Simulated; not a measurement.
# Simulated emission lines of NaClO₄

NaClO₄, tetragonal, space group I4̄2m (No. 121), with a = 4.925 Å and c = 6.306 Å. An r²SCAN calculation by the program (a plane-wave cutoff of 500 eV and 8 × 8 × 8 k-points); the density of states was taken on 12 × 12 × 12 k-points. Each emission line was made from the density of states around the emitting atom, broadened by 0.2 eV (Gaussian, full width), by the core hole's lifetime and by 0.05 eV more for each eV of depth, for the lifetime of the hole that is left in the band, without transition matrix elements; energies count from the valence-band top, not from the core level.

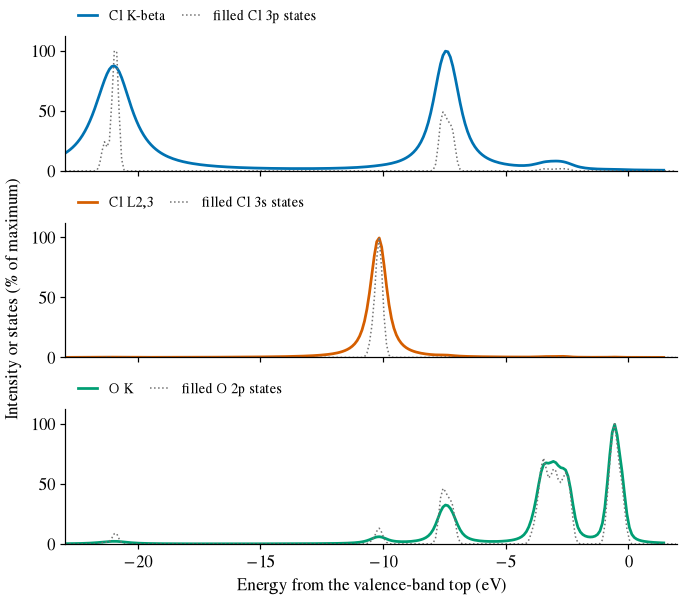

Maxima of at least 15 % of a line's height: Cl K-beta at −21.0 eV (88 %) and −7.4 eV (100 %); Cl L2,3 at −10.2 eV; O K at −7.4 eV (33 %), −3.0 eV (69 %) and −0.6 eV (100 %). Each line shows only some of the states around its own atom: Cl K-beta the p states of Cl; Cl L2,3 the s and d states of Cl (this run's projection holds Cl 3s alone); O K the p states of O.

The structure is taken as given: this run doesn't tell whether it is the form that the compound takes at room conditions.

Measured cost: 56 s on 2 threads of Arm Neoverse V2, shared host (SCF, bands and DOS, r2SCAN, NaClO4, 6 atoms, k-mesh 8×8×8, cutoff 500 eV, dense mesh 12×12×12).
